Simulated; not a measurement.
# The crystal structure of Ti₃B₄

Ti₃B₄ in the orthorhombic space group Immm; a = 3.022 Å, b = 3.227 Å and c = 13.650 Å. This is the relaxed structure, by PBEsol.

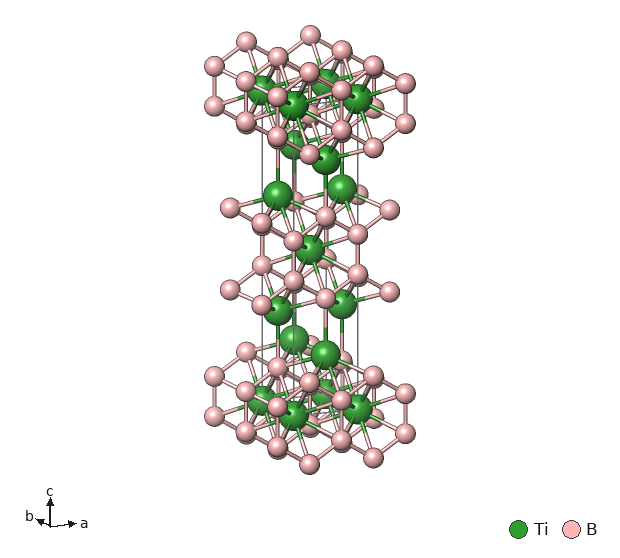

The frame is the conventional cell. Atoms beyond the cell are drawn where they complete the neighbours of those inside.

Of the 6 Ti atoms in the cell, 4 have seven B neighbours, six at 2.31–2.33 Å and one at 2.49 Å. The other 2 have twelve B neighbours, 2.38–2.42 Å away. Taken together, the bonds run through the whole crystal in three dimensions.

With 2 formula units in a cell of 133.1 Å³ the density is 4.66 g/cm³. Whether Ti₃B₄ takes this structure at room conditions isn't tested here.

The run (cell relaxation, PBEsol, Ti3B4, 7 atoms, k-mesh 17×17×17, cutoff 420 eV) took 3.4 min on 4 threads of Arm Neoverse N1, shared host.
